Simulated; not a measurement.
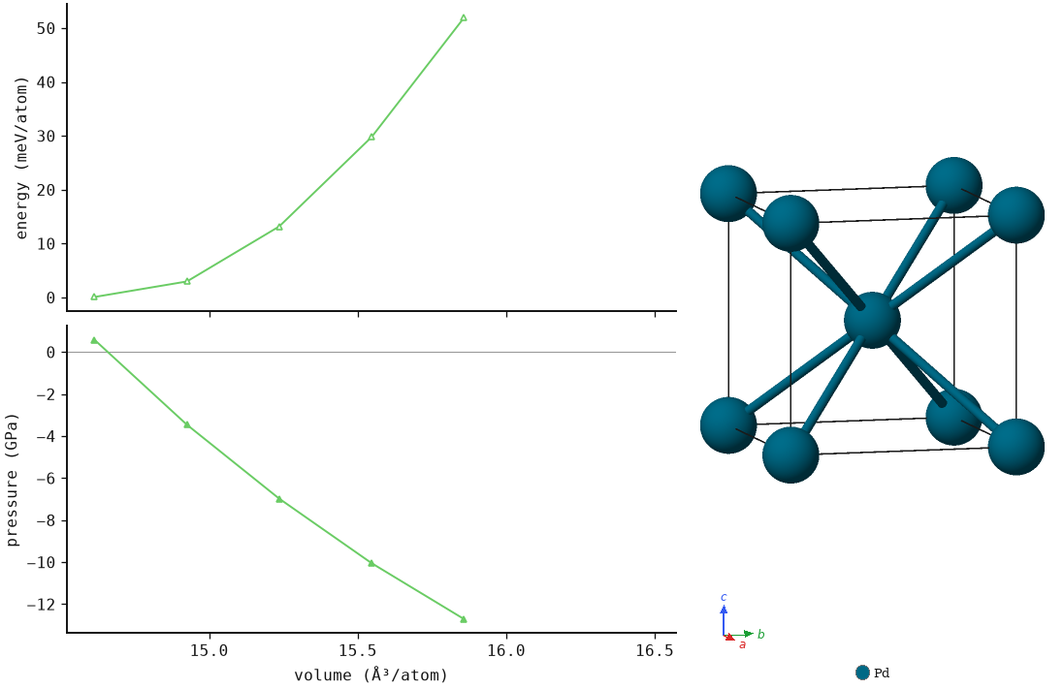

Plotted: energy and pressure against volume for Pd, space group Im-3m (No. 229). The conventional cell is drawn beside the plot.

Cell as given: a = 2.723 Å, b = 2.723 Å, c = 2.723 Å, α = 109.47°, β = 109.47°, γ = 109.47°; 1 atom.

How it was computed, with an electronic-structure code: all-electron LAPW DFT, no spin polarisation; energies at scaled volumes of the given cell, shape and fractions fixed, counted from the fit's minimum, third-order Birch-Murnaghan fit. Level: PBEsol.

| setting | value |
| --- | --- |
| k mesh | 12×12×12 |
| occupations | Fermi–Dirac |
| smearing width | 0.05 eV |
| potentials | all electron LAPW, scalar relativistic |
| program settings | basis error eV/atom 0.001 |

The points at volume 16.17 Å³/atom and 16.48 Å³/atom are left out of the plot. What values does the calculation give there?

```json
{"volume (Å³/atom)": "16.17", "energy (meV/atom)": "79", "pressure (GPa)": "-15.02"}
{"volume (Å³/atom)": "16.48", "energy (meV/atom)": "110", "pressure (GPa)": "-17.01"}
```

Caveats: the fit and the printed pressures don't fully agree, or the minimum lies near the end of the range.

Timing: the PBEsol equation of state behind this took 47 s (wall time) on one thread of AMD EPYC 7R43 (Zen 3). The host was shared, and the program was a development build.
